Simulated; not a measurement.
# Infrared lines of NaLaS₂

NaLaS₂, tetragonal, space group P4/mmm (No. 123), a = 4.105 Å and c = 5.564 Å. The modes were computed with LDA by linear response (a plane-wave cutoff of 420 eV and 10 × 10 × 6 k-points), at the computed lattice constants. Each line is drawn with a width of 8 cm⁻¹, chosen for the plot; the lines are those of transverse modes, and the longitudinal ones of polar modes lie higher.

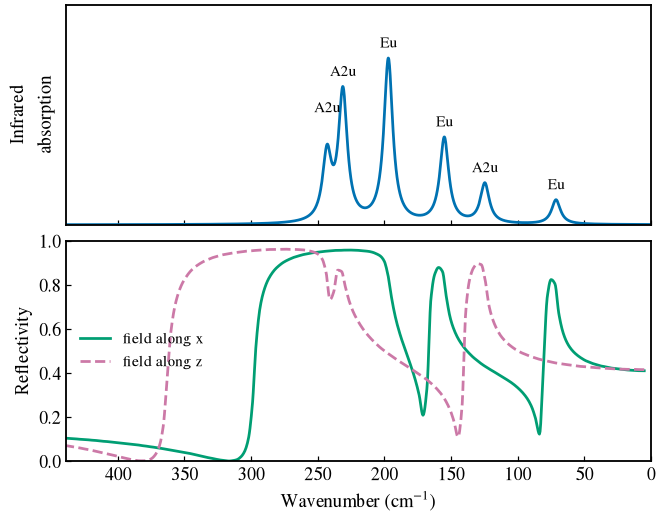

Of the 12 modes at the zone centre three are acoustic. The other 9 lie at six frequencies. In the infrared spectrum the Eu mode at 197.0 cm⁻¹ is the strongest. With the field along x more than 80 % of the light is reflected from about 70 to 75 cm⁻¹, from about 155 to 165 cm⁻¹ and from about 195 to 290 cm⁻¹: reststrahlen bands. The reflectivity treats each mode as an oscillator whose damping is assumed to be 2 % of its frequency.

| frequency (cm⁻¹) | modes | symmetry | infrared (strongest = 100) |
| --- | --- | --- | --- |
| 71.2 | 2 | Eu | 15 |
| 124.6 | 1 | A2u | 24 |
| 155.0 | 2 | Eu | 52 |
| 197.0 | 2 | Eu | 100 |
| 231.1 | 1 | A2u | 79 |
| 243.0 | 1 | A2u | 40 |

The run says nothing on whether this crystal structure is the stable one.

Measured cost: 3.1 min on 2 threads of Arm Neoverse V2, shared host (DFPT phonons, LDA, NaLaS2, 4 atoms, k-mesh 10×10×6, cutoff 420 eV).
